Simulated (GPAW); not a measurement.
The Ti L₃ edge of atom 1 in Li2TiO3 (Immm), with 6 O at 1.99 Å (octahedral, site symmetry mmm), was computed in 2 ways: full core hole (charged cell) and no core hole. Program and functional: GPAW, LDA + U, Gaussian full width 0.9 eV up to 4 eV, rising linearly to 3.5 eV at 25 eV; cells of 6 and 12 atoms (the run without a hole in the smaller).

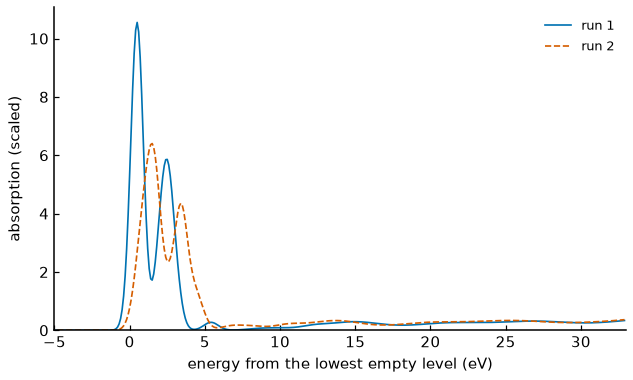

Each run is counted from its own lowest empty level or Fermi level and scaled to a mean of 1 over its first 20 eV.

**Question.** Which run is which?

Run 1: full core hole (charged cell) (area from −2 to 6 eV 19.3, main maxima 0.5 eV (10.55) and 2.5 eV (5.86)). Run 2: no core hole (area from −2 to 6 eV 17.0, main maxima 1.5 eV (6.40), 3.4 eV (4.35) and 13.7 eV (0.33)). With each curve scaled to its own mean, the area from −2 to 6 eV with the hole is 19.3 against 17.0, and the centre of weight from −1 to 20 eV moves by -1.2 eV, while the pattern of peaks shifts by -1.0 eV; the shape changes all the same, by 98 % r.m.s.

Wall times of the underlying runs (GPAW, LDA+U, Li2TiO3, cutoff 500 eV), all on 4 MPI ranks of Intel Xeon Platinum 8559C (Emerald Rapids), shared host:

| run | atoms | k-mesh | spectrum's k-mesh | empty bands | core hole | wall time |
| --- | --- | --- | --- | --- | --- | --- |
| SCF | 6 | 10×10×10 | – | – | – | 46 s |
| core-level spectrum | 6 | 10×10×10 | 9×9×9 | 40 | – | 3 min |
| core-level spectrum | 12 | 4×4×4 | 5×5×5 | 77 | FCH | 54 s |

[Hosts, paths, dates, database ids (printed as entryN), source tags and the programs' standing remarks are cut or masked in the printed files.]

[Lists of maxima count a maximum above −3 eV only where it reaches 4 % of the highest in the window and stands out from its surroundings by 2 % of it (1.5 % where it reaches 55 %); shoulders and weaker maxima are passed over, and of the rest the first, up to two pre-edge ones and the few strongest are named.]
